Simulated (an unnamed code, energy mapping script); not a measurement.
## CrTe2 monolayer: J from the energies of magnetic orders (strain along x +3 %)

Aim: the exchange couplings of CrTe2 monolayer from the energies of a few collinear orders, and the ordering temperature that they give.

Main program and level: unnamed code; LDA with U = 4.55 eV on Cr d, ortho-atomic projectors; plane waves, U on orthogonalised atomic orbitals unless named otherwise, collinear spin, no spin–orbit coupling.

### 1. Set-up

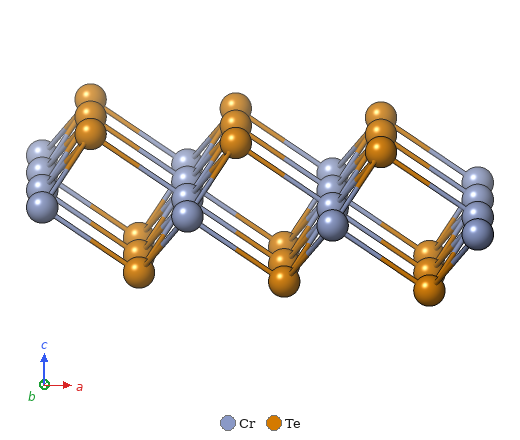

Start, viewed nearly edge on; chromium light blue, tellurium orange. 3×3×1 cells are drawn. Some periodic images of atoms are drawn too.

The cell holds 3 atoms: 1 Cr and 2 Te. Its edges and angles: a = 3.979 Å, b = 3.893 Å, c = 18.073 Å, α = 90.0°, β = 90.0°, γ = 120.7°. It derives from CrTe2. one layer cut from the bulk crystal, unrelaxed, 15 A of vacuum. Vacuum lies along c.

The cell comes from a database of computed structures, and need not be the one that the compound takes in experiment.

This cell differs from the given one by: strain along x +3 %. Atoms follow the cell and are not relaxed.

A Hubbard U penalises fractional filling of the shell. It raises the cost of virtual hops to the neighbours, so couplings that rest on such hops usually weaken.

### 2. One set of occupation matrices for all orders

A corrected shell can settle in several orbital fillings. One parallel run, with an occupation width a fifth wider than the orders use, therefore is to supply the occupation matrices. All orders start from them.

File input.yaml:

```yaml
crystal:
  lattice:
    - [3.9791576208, 0.0, 0.0]
    - [-1.9895788104, 3.345681151, 0.0]
    - [0.0, 0.0, 18.073434]
  atoms:
    - { symbol: Cr, position: [0.0, 0.0, 0.5], spin: 3.0 }
    - { symbol: Te, position: [0.666666667, 0.333333333, 0.414974] }
    - { symbol: Te, position: [0.333333333, 0.666666667, 0.585026] }
magnetization:
  spin_polarized: true
kpoints:
  mp_grid: { grid: [11, 11, 1] }
hamiltonian:
  xc: lda
  hubbard:
    sites: [{ species: Cr, l: d, u_eff: 4.55 }]
    projectors: ortho-atomic
scf:
  occupations: { method: fermi_dirac, width: 0.036 }
output:
  eigenvalues: true
```

The run is started by

```sh
dft run input.yaml --threads 4 --pin off --max-ram 8192MiB --backend cpu --events-out ev --progress --plain --runs-dir out
```

Numbers of over 12 decimals in the logs are rounded to 6 here.

The log of the run:

```text
Engine: dft, aarch64-unknown-linux-gnu
Pseudopotentials: kind: paw
Pseudopotential: Cr, paw, valence charge 14, recommended cutoff 420 eV (normal), Cr.paw
Pseudopotential: Te, paw, valence charge 16, recommended cutoff 420 eV (normal), Te.paw
Functional definition: SPW92
  exchange = slater_x
  correlation = pw_c
Crystal: 3 atoms, lattice volume = 240.611 Å³
Basis set: ecut = 420 eV, 4753 PW (Γ)
Bands: 30, of which v1, the nominal top of the filled ones, is band 23 counted from 1 (22 counted from 0)
Symmetry: 4 space group operations
Space group: C2/m (ITA 12), of the structure as read, at distance tolerance 6.2e-5 Å
Magnetic group: BNS 12.58 (UNI 65), of the structure as read, at distance tolerance 6.2e-5 Å
k-points: 36 of 121
Non-local potential: Cr, projectors of the file, l = 0: 3, l = 1: 2, l = 2: 3, l = 3: 1
Non-local potential: Te, projectors of the file, l = 0: 2, l = 1: 2, l = 2: 2, l = 3: 2
PAW form: soft (Blöchl's): semilocal exchange-correlation on the pseudo side does not see the compensation charge
PAW frozen core: Cr, regenerated for the run's functional, and the local potential with it (the file was generated under x = pbe(κ = 0.804, μ = 0.219515), c = pbe(β = 0.066725))
PAW frozen core: Te, regenerated for the run's functional, and the local potential with it (the file was generated under x = pbe(κ = 0.804, μ = 0.219515), c = pbe(β = 0.066725))
PAW one-centre angular grid: Cr, 590 points (default); XC on 64 Gauss nodes
PAW one-centre angular grid: Te, 590 points (default); XC on 64 Gauss nodes
Initial density: superposition of atomic densities (neutral atoms: chi_scale 0, normalization atom)
Starting moments: Σ|m| = 3 μB on 1 of 3 sites
Initial wavefunctions: pseudopotential atomic-orbital guess
Functional: x = slater, c = lda
SCF iter   1: F=—  HF=-16974.726281 eV  |F-HF|=—  |Δ(HF+E_count)|=         —  Δρ=3.82e-2 (↑3.82e-2 ↓2.05e-2)  dr2=8.90e0  dr2_m=4.30e-1  M=2.278 μB ∫|m|=3.735 μB  β_m=1.00  ethr=3.10e-3  ⟨swp⟩=11.2  Hψ=11726  notcnv=0
preconditioner: auto → none  [metal: Δε(μ)=0.008 eV  Ē_g=8.359 eV  σ=0.036 eV  W_gap=0.06  n_scr=40 (ndim 8)  ℏωp=10.2 eV  f_vac=0.618  D(μ)=2.70/eV (n_scr^D=8)  sad-step TF]
SCF iter   2: F=—  HF=-16974.353405 eV  |F-HF|=—  |Δ(HF+E_count)|=   3.73e-1  Δρ=2.72e-2 (↑2.72e-2 ↓1.38e-2)  dr2=1.21e0  dr2_m=8.56e-1  M=2.904 μB ∫|m|=4.638 μB  β_m=1.00  ethr=3.10e-3  ⟨swp⟩=3.3  Hψ=5088  notcnv=0  defer=133
SCF iter   3: F=—  HF=-16974.139333 eV  |F-HF|=—  |Δ(HF+E_count)|=   2.14e-1  Δρ=4.28e-3 (↑4.28e-3 ↓3.19e-3)  dr2=1.04e-1  dr2_m=4.30e-3  M=2.771 μB ∫|m|=4.700 μB  β_m=0.30  ethr=2.63e-3  ⟨swp⟩=3.1  Hψ=3442  notcnv=0  defer=134
[...]
SCF iter   9: F=—  HF=-16974.423256 eV  |F-HF|=—  |Δ(HF+E_count)|=   2.03e-2  Δρ=3.31e-3 (↑3.31e-3 ↓8.51e-4)  dr2=7.01e-2  dr2_m=3.67e-3  M=2.859 μB ∫|m|=4.852 μB  β_m=0.27  ethr=1.25e-6  ⟨swp⟩=3.0  Hψ=4933  notcnv=0  defer=126  recentre
[...]
SCF 1 converged in 18 iterations: F = -16974.414718 eV  dr2 = 7.82e-10
[...]
Symmetry: 2 space group operations
k-points: 61 of 121
[...]
Starting moments: Σ|m| = 3 μB on 1 of 3 sites; this step starts from the density that it was given
[...]
SCF 2 converged in 7 iterations: F = -16974.414718 eV  dr2 = 2.13e-9
[...]
SCF 3 converged in 6 iterations: F = -16974.414718 eV  dr2 = 3.00e-8
an SCF from another whole filling of 1 corrected shell (1 electron), with 2 of the crystal's symmetry operations given up (61 k-points in place of 36), reached no lower state that the run goes on to. This is no proof of a minimum. Whole fillings of corrected shells: 2 of 2 tried, 0 with no close
SCF converged after 18 iterations
an eigenvalue changed by more than its tolerance at an iteration that met the thresholds in force, so the SCF went on 3 times, its first undamped step at iteration 16: the last check found none over its tolerance
Magnetization: 2.8408 μB (24.4204 up, 21.5796 down)
Absolute magnetization: 4.8283 μB (∫|ρ↑−ρ↓|, with the PAW one-centre terms)
Spin contamination: 0.7420 ħ² per cell (⟨S²⟩ above its minimum at these occupations)
Per-site moments (μB) at R_I (Å): [(3.508876, 1.117289), (-0.278884, 1.117289), (-0.278884, 1.117289)]
Free energy (F): -16974.414718 eV
Harris-Foulkes:  -16974.414718 eV  (|F-HF|=7.06e-10)
Internal energy: -16974.402560 eV  (E = F + TS)
E sigma→0 (E₀):  -16974.408639 eV
Entropy (-TS):   -0.012157 eV (-4.052 meV/atom)
Fermi energy:    -0.730620 eV
--- Per-component energies (eV) ---
  E_band       = -1210.277463
  E_kinetic    = 705.091863
  E_local      = -27629.929244  (includes V_loc(G=0)·N_el)
  E_nonlocal   = -520.084636
  E_hartree    = 13818.710346
  E_xc         = -383.284393
  E_vxc        = -383.644345  (∫ρ·V_xc dr)
  E_hubbard    = 2.017240  (on-site DFT+U / exact-exchange correction)
  E_vhub       = -7.181309  (the Hubbard potential's part of the band-sum identity)
  E_paw        = -10165.796641  (= ΣΔE_a)
  E_vpaw       = -1011.946458  (= ΣTr[D̂ρ^β])
  E_aug_tail   = -0.000071  (compensation charges beyond the density's cutoff)
  E_ewald      = 7197.150529
  E_core_change = 1.722447  (= ΣΔE_core)
  E_smearing   = -0.012157  (= −TS)
  E_closure    = -0.000000  (closes the sum)
  Σ components = -16974.414718   (vs F -16974.414718, Δ=0.00e0)
--- Band table (eV; the first three rows and the last of 72) ---
  k-point 0 ↑: bands = [... 19 lower, -3.1266, -3.1222, -2.2533, -0.8879, 0.3383, 0.4921, 1.8153, 1.9355, ... 3 higher]
  k-point 1 ↑: bands = [... 19 lower, -3.1758, -3.1681, -2.3053, -0.7456, 0.0170, 0.2052, 1.3954, 1.7217, ... 3 higher]
  k-point 2 ↑: bands = [... 19 lower, -3.3259, -3.3000, -2.4764, -0.8554, -0.5135, -0.1778, 0.5889, 1.5655, ... 3 higher]
  k-point 35 ↓: bands = [... 19 lower, -2.0502, -1.7223, -1.0358, 3.2515, 3.3582, 3.7282, 4.1619, 4.1824, ... 3 higher]
Occupation matrices written to <dir>
```

Elapsed: 1.7 min, on 4 threads of Arm Neoverse V2, shared host; peak memory 1.9 GiB; 6.8 min of CPU time.

Reading the cycles: dr2 is the Hartree energy of the density residual (eV), the measure of convergence; HF is the Harris–Foulkes estimate of the energy, which meets the free energy F at convergence.

Read from the output:

* final state: ferromagnetic
* electrons in the corrected shells: 4.930 e
* largest moment: 3.509 μB

### 3. Run 1 (parallel; cell A, 6 atoms)

The parallel order is the zero of energy for this cell and mesh.

File input.yaml:

```yaml
crystal:
  lattice:
    - [3.9791576208, 0.0, 0.0]
    - [-3.9791576208, 6.691362302, 0.0]
    - [0.0, 0.0, 18.073434]
  atoms:
    - { symbol: Cr, position: [0.0, 0.0, 0.5], spin: 3.0 }
    - { symbol: Cr, position: [0.0, 0.5, 0.5], spin: 3.0 }
    - { symbol: Te, position: [0.666666667, 0.166666666, 0.414974] }
    - { symbol: Te, position: [0.666666667, 0.666666667, 0.414974] }
    - { symbol: Te, position: [0.333333333, 0.333333334, 0.585026] }
    - { symbol: Te, position: [0.333333333, 0.833333333, 0.585026] }
magnetization:
  spin_polarized: true
kpoints:
  mp_grid: { grid: [12, 6, 1] }
hamiltonian:
  xc: lda
  hubbard:
    sites:
      - { species: Cr, l: d, u_eff: 4.55 }
      - { site: 0, l: d, u_eff: 4.55, starting_ns: [{ spin: up, occupation_matrix: cr1_major }, { spin: down, occupation_matrix: cr1_minor }] }
      - { site: 1, l: d, u_eff: 4.55, starting_ns: [{ spin: up, occupation_matrix: cr1_major }, { spin: down, occupation_matrix: cr1_minor }] }
    projectors: ortho-atomic
    occupation_matrices:
      cr1_major:
        matrix:
          - [0.986, 0.0, 0.001, 0.001, 0.0]
          - [0.0, 0.809, 0.0, 0.0, -0.117]
          - [0.001, 0.0, 0.809, -0.123, 0.0]
          - [0.001, 0.0, -0.123, 0.896, 0.0]
          - [0.0, -0.117, 0.0, 0.0, 0.904]
      cr1_minor:
        matrix:
          - [0.043, 0.0, -0.002, 0.0, 0.0]
          - [0.0, 0.14, 0.0, 0.0, 0.07]
          - [-0.002, 0.0, 0.145, 0.08, 0.0]
          - [0.0, 0.0, 0.08, 0.102, 0.0]
          - [0.0, 0.07, 0.0, 0.0, 0.096]
scf:
  occupations: { method: fermi_dirac, width: 0.03 }
output:
  eigenvalues: true
```

The log of the run:

```text
[...]
Crystal: 6 atoms, lattice volume = 481.223 Å³
Basis set: ecut = 420 eV, 9379 PW (Γ)
Bands: 59, of which v1, the nominal top of the filled ones, is band 46 counted from 1 (45 counted from 0)
Symmetry: 8 space group operations
[...]
k-points: 25 of 72
[...]
Starting moments: Σ|m| = 6 μB on 2 of 6 sites
[...]
SCF iter   1: F=—  HF=-33949.980360 eV  |F-HF|=—  |Δ(HF+E_count)|=         —  Δρ=3.22e-2 (↑3.22e-2 ↓2.04e-2)  dr2=1.34e1  dr2_m=6.23e-1  M=5.320 μB ∫|m|=7.640 μB  β_m=1.00  ethr=3.10e-3  ⟨swp⟩=11.3  Hψ=13559  notcnv=0  defer=4
[...]
SCF iter  19: F=-33948.823989 eV  HF=-33948.823989 eV  |F-HF|=3.46e-9  |Δ(HF+E_count)|=  2.91e-11  Δρ=5.93e-7 (↑5.93e-7 ↓3.14e-7)  dr2=3.99e-9  dr2_m=4.60e-10  M=5.482 μB ∫|m|=9.771 μB  ethr=1.00e-12  ⟨swp⟩=1.2  Hψ=8250  notcnv=0
SCF 1 converged in 19 iterations: F = -33948.823989 eV  dr2 = 3.99e-9
[...]
SCF converged after 19 iterations
[...]
Magnetization: 5.4824 μB (48.7412 up, 43.2588 down)
Absolute magnetization: 9.7799 μB (∫|ρ↑−ρ↓|, with the PAW one-centre terms)
[...]
Per-site moments (μB) at R_I (Å): [(3.500242, 1.117289), (3.500242, 1.117289), (-0.300842, 1.117289), (-0.300842, 1.117289), (-0.300842, 1.117289), (-0.300842, 1.117289)]
Free energy (F): -33948.823989 eV
[...]
Internal energy: -33948.805780 eV  (E = F + TS)
E sigma→0 (E₀):  -33948.814884 eV
Entropy (-TS):   -0.018209 eV (-3.035 meV/atom)
Fermi energy:    -0.732164 eV
[...]
--- Specified on-site occupations, and those of the state reported ---
  electrons in the specified blocks: 9.8600 specified, 9.8616 found
  site 0 (l=d) ↑: largest change of an orbital's occupation 0.0027; electrons 4.4040 specified, 4.4011 found; spectral distance 0.0019
[...]
site 0 (l=d) ↓: largest change of an orbital's occupation 0.0021; electrons 0.5260 specified, 0.5297 found; spectral distance 0.0025
[...]
--- Band table (eV; the first three rows and the last of 50) ---
  k-point 0 ↑: bands = [... 42 lower, -2.7445, -2.3665, -2.2551, -1.7059, -1.6921, -0.8779, 0.3416, 0.5011, ... 9 higher]
  k-point 1 ↑: bands = [... 42 lower, -2.6621, -2.3873, -2.2981, -1.5217, -1.5109, -0.7565, 0.0911, 0.2293, ... 9 higher]
  k-point 2 ↑: bands = [... 42 lower, -2.6908, -2.4418, -1.9885, -1.1851, -1.0769, -0.7134, -0.5184, -0.0978, ... 9 higher]
  k-point 24 ↓: bands = [... 42 lower, -1.1320, -1.1320, 3.2264, 3.2264, 3.5249, 3.5249, 3.6557, 3.6557, ... 9 higher]
Occupation matrices written to <dir>
```

Wall time 43 s (4 threads); peak memory 1.7 GiB; 2.8 min of CPU time.

Spin moment in the sphere by atom:

```
atom  spin moment in the sphere (μB)
 Cr1                            3.50
 Cr2                            3.50
 Te3                           -0.30
 Te4                           -0.30
 Te5                           -0.30
 Te6                           -0.30
```

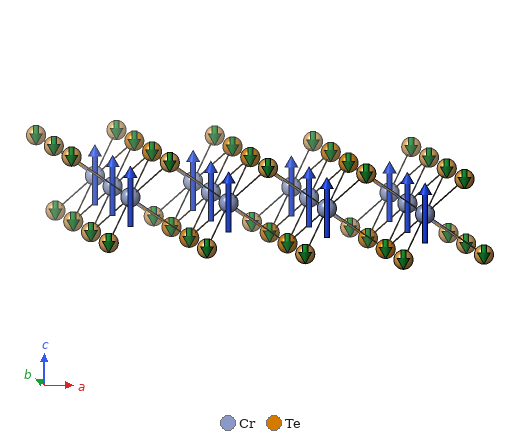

Spin moment in the sphere as arrows, the longest 3.50 μB. Up and down stand for the sign. Arrows give size and sign along the axis of quantisation, drawn up and down the page. Each arrow also spans its atom, so small moments look longer than they are. The two directions have two colours. 3×1×1 cells are drawn. Some periodic images of atoms are drawn too.

The run ends ferromagnetic.

### 4. Order 2: compensated +−, cell A of 6 atoms

This order reverses 4 of the 4 neighbours at 3.89 Å, 0 of the 2 neighbours at 3.98 Å and 0 of the 2 neighbours at 6.69 Å, counted for an average magnetic atom.

input.yaml: that of step 3 with these lines changed.

```diff
@@ -7,3 +7,3 @@
     - { symbol: Cr, position: [0.0, 0.0, 0.5], spin: 3.0 }
-    - { symbol: Cr, position: [0.0, 0.5, 0.5], spin: 3.0 }
+    - { symbol: Cr, position: [0.0, 0.5, 0.5], spin: -3.0 }
     - { symbol: Te, position: [0.666666667, 0.166666666, 0.414974] }
@@ -22,3 +22,3 @@
       - { site: 0, l: d, u_eff: 4.55, starting_ns: [{ spin: up, occupation_matrix: cr1_major }, { spin: down, occupation_matrix: cr1_minor }] }
-      - { site: 1, l: d, u_eff: 4.55, starting_ns: [{ spin: up, occupation_matrix: cr1_major }, { spin: down, occupation_matrix: cr1_minor }] }
+      - { site: 1, l: d, u_eff: 4.55, starting_ns: [{ spin: up, occupation_matrix: cr1_minor }, { spin: down, occupation_matrix: cr1_major }] }
     projectors: ortho-atomic
```

The log of the run:

```text
[...]
Crystal: 6 atoms, lattice volume = 481.223 Å³
Basis set: ecut = 420 eV, 9379 PW (Γ)
Bands: 59, of which v1, the nominal top of the filled ones, is band 46 counted from 1 (45 counted from 0)
Symmetry: 4 space group operations
[...]
k-points: 25 of 72
[...]
Starting moments: Σ|m| = 6 μB on 2 of 6 sites
Starting magnetic order: antiferromagnet; a translation exchanges its spin sublattices: spin-degenerate at every k-point
[...]
SCF iter   1: F=—  HF=-33949.899422 eV  |F-HF|=—  |Δ(HF+E_count)|=         —  Δρ=2.74e-2 (↑2.74e-2 ↓2.74e-2)  dr2=1.42e1  dr2_m=6.13e-1  M=0.000 μB ∫|m|=6.971 μB  β_m=1.00  ethr=3.10e-3  ⟨swp⟩=7.6  Hψ=6256  notcnv=0  defer=42
[...]
SCF iter   8: F=—  HF=-33948.600202 eV  |F-HF|=—  |Δ(HF+E_count)|=   1.01e-2  Δρ=4.15e-5 (↑4.15e-5 ↓4.15e-5)  dr2=2.30e-5  dr2_m=2.60e-6  M=0.000 μB ∫|m|=8.604 μB  β_m=0.30  ethr=2.15e-7  ⟨swp⟩=2.0  Hψ=2470  notcnv=0  defer=120
[...]
spin-set hold released at iteration 8 (settled: charge residual and site-moment steps within their bounds): the magnetisation degrees of freedom join the quasi-Newton model from the next iteration; the mixer history was flushed
SCF iter   9: F=—  HF=-33948.605332 eV  |F-HF|=—  |Δ(HF+E_count)|=   5.13e-3  Δρ=3.57e-5 (↑3.57e-5 ↓3.57e-5)  dr2=1.12e-5  dr2_m=2.83e-6  M=0.000 μB ∫|m|=8.603 μB  β_m=0.65  ethr=2.50e-8  ⟨swp⟩=2.0  Hψ=2611  notcnv=0  defer=120
[...]
SCF iter  20: F=-33948.610450 eV  HF=-33948.610450 eV  |F-HF|=8.00e-11  |Δ(HF+E_count)|=  2.91e-11  Δρ=7.69e-8 (↑7.69e-8 ↓7.69e-8)  dr2=5.34e-11  dr2_m=1.38e-11  M=0.000 μB ∫|m|=8.600 μB  ethr=1.00e-12  ⟨swp⟩=1.0  Hψ=2943  notcnv=0
SCF 1 converged in 20 iterations: F = -33948.610450 eV  dr2 = 5.34e-11
[...]
SCF converged after 20 iterations
[...]
Magnetization: 0.0000 μB (46.0000 up, 46.0000 down)
Absolute magnetization: 8.6189 μB (∫|ρ↑−ρ↓|, with the PAW one-centre terms)
[...]
Per-site moments (μB) at R_I (Å): [(3.450974, 1.117289), (-3.450974, 1.117289), (-0.064503, 1.117289), (0.064503, 1.117289), (0.064503, 1.117289), (-0.064503, 1.117289)]
Free energy (F): -33948.610450 eV
[...]
Internal energy: -33948.589137 eV  (E = F + TS)
E sigma→0 (E₀):  -33948.599793 eV
Entropy (-TS):   -0.021313 eV (-3.552 meV/atom)
Fermi energy:    -0.715902 eV
[...]
--- Specified on-site occupations, and those of the state reported ---
  electrons in the specified blocks: 9.8600 specified, 9.8448 found
[...]
--- Band table (eV; the first three rows and the last of 50) ---
  k-point 0 ↑: bands = [... 42 lower, -1.2441, -1.0198, -0.9813, 0.2446, 0.4076, 1.2236, 1.4461, 2.8465, ... 9 higher]
  k-point 1 ↑: bands = [... 42 lower, -1.3038, -0.9706, -0.8125, -0.0677, 0.0786, 1.2028, 1.2922, 2.8499, ... 9 higher]
  k-point 2 ↑: bands = [... 42 lower, -1.2141, -0.8888, -0.8751, -0.6230, -0.2752, 0.6915, 1.3912, 2.8481, ... 9 higher]
  k-point 24 ↓: bands = [... 42 lower, -2.1204, -2.0500, -1.9076, -1.2849, -1.0762, 0.2747, 1.0270, 3.1526, ... 9 higher]
Occupation matrices written to <dir>
```

Elapsed: 29 s, on 4 threads; peak memory 1.7 GiB.

Spin moment in the sphere by atom:

```
atom  spin moment in the sphere (μB)
 Cr1                            3.45
 Cr2                           -3.45
 Te3                           -0.06
 Te4                            0.06
 Te5                            0.06
 Te6                           -0.06
```

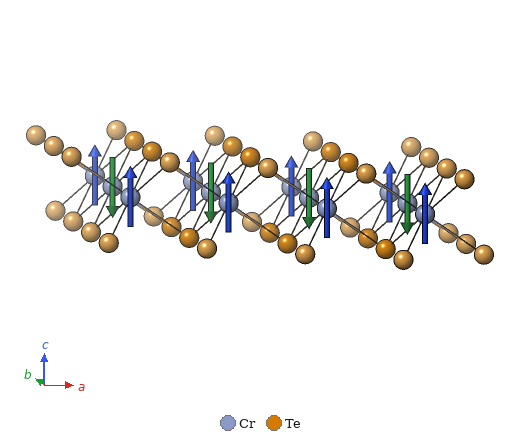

Spin moment in the sphere as arrows, the longest 3.45 μB. Up and down stand for the sign. Arrows give size and sign along the axis of quantisation, drawn up and down the page. The two directions have two colours. 3×1×1 cells are drawn. Some periodic images of atoms are drawn too.

The run ends antiferromagnetic, 107.55 meV a magnetic atom above the parallel order of its cell (energies taken at zero occupation width, not the printed F).

### 5. Run 3 (parallel; cell B, 9 atoms)

The parallel order again, as the reference for this cell.

File input.yaml:

```yaml
crystal:
  lattice:
    - [0.0, 6.691362302, 0.0]
    - [-5.9687364312, 10.037043453, 0.0]
    - [0.0, 0.0, 18.073434]
  atoms:
    - { symbol: Cr, position: [0.0, 0.0, 0.5], spin: 3.0 }
    - { symbol: Cr, position: [0.0, 0.333333333, 0.5], spin: 3.0 }
    - { symbol: Cr, position: [0.0, 0.666666667, 0.5], spin: 3.0 }
    - { symbol: Te, position: [0.666666667, 0.666666666, 0.414974] }
    - { symbol: Te, position: [0.666666667, 0.0, 0.414974] }
    - { symbol: Te, position: [0.666666667, 0.333333333, 0.414974] }
    - { symbol: Te, position: [0.333333333, 0.0, 0.585026] }
    - { symbol: Te, position: [0.333333333, 0.333333334, 0.585026] }
    - { symbol: Te, position: [0.333333333, 0.666666667, 0.585026] }
magnetization:
  spin_polarized: true
kpoints:
  mp_grid: { grid: [11, 11, 1] }
hamiltonian:
  xc: lda
  hubbard:
    sites:
      - { species: Cr, l: d, u_eff: 4.55 }
      - { site: 0, l: d, u_eff: 4.55, starting_ns: [{ spin: up, occupation_matrix: cr1_major }, { spin: down, occupation_matrix: cr1_minor }] }
      - { site: 1, l: d, u_eff: 4.55, starting_ns: [{ spin: up, occupation_matrix: cr1_major }, { spin: down, occupation_matrix: cr1_minor }] }
      - { site: 2, l: d, u_eff: 4.55, starting_ns: [{ spin: up, occupation_matrix: cr1_major }, { spin: down, occupation_matrix: cr1_minor }] }
    projectors: ortho-atomic
    occupation_matrices:
      cr1_major:
        matrix:
          - [0.986, 0.0, 0.001, 0.001, 0.0]
          - [0.0, 0.809, 0.0, 0.0, -0.117]
          - [0.001, 0.0, 0.809, -0.123, 0.0]
          - [0.001, 0.0, -0.123, 0.896, 0.0]
          - [0.0, -0.117, 0.0, 0.0, 0.904]
      cr1_minor:
        matrix:
          - [0.043, 0.0, -0.002, 0.0, 0.0]
          - [0.0, 0.14, 0.0, 0.0, 0.07]
          - [-0.002, 0.0, 0.145, 0.08, 0.0]
          - [0.0, 0.0, 0.08, 0.102, 0.0]
          - [0.0, 0.07, 0.0, 0.0, 0.096]
scf:
  occupations: { method: fermi_dirac, width: 0.03 }
output:
  eigenvalues: true
```

The log of the run:

```text
[...]
Crystal: 9 atoms, lattice volume = 721.834 Å³
Basis set: ecut = 420 eV, 14157 PW (Γ)
Bands: 89, of which v1, the nominal top of the filled ones, is band 69 counted from 1 (68 counted from 0)
Symmetry: 12 space group operations
[...]
k-points: 36 of 121
[...]
Starting moments: Σ|m| = 9 μB on 3 of 9 sites
[...]
k-point 1 ↑: bands = [... 65 lower, -2.7660, -2.6196, -2.2652, -1.9597, -1.8446, -1.8278, -1.7328, -0.8311, ... 16 higher]
  k-point 2 ↑: bands = [... 65 lower, -2.8227, -2.4724, -2.3266, -2.0090, -1.7837, -1.7261, -1.4741, -0.7192, ... 16 higher]
  k-point 35 ↓: bands = [... 65 lower, -0.6523, 2.8723, 2.9940, 3.0402, 3.4117, 3.4801, 3.5364, 3.6891, ... 16 higher]
Occupation matrices written to <dir>
[key lines of the parts left out:]
SCF converged after 17 iterations
Magnetization: 8.2669 μB (73.1334 up, 64.8666 down)
Free energy (F): -50923.240782 eV
Fermi energy:    -0.729066 eV
```

It took 1.9 min on 4 threads; peak memory 4.1 GiB.

The run ends ferromagnetic. For each magnetic atom its energy differs from the parallel run of the first cell by -2.01 meV, an error that one common reference would have brought in.

(Part 1 of 2 ends here.)

[Logs and program files are shortened in this print: banners, set-up blocks, solver, clock and traceback lines can be left out without a mark of their own.]

[Logs are printed without paths, hosts, clocks, repeated set-up lines and the standing remarks that a program may print on its own settings, such as how far it seeks lower states.]

[Hosts, paths, dates, database ids (printed as entryN), source tags and the programs' standing remarks are cut or masked in the printed files.]

[Where a cell is said to come from a database of computed structures, the database is the Materials Project.]
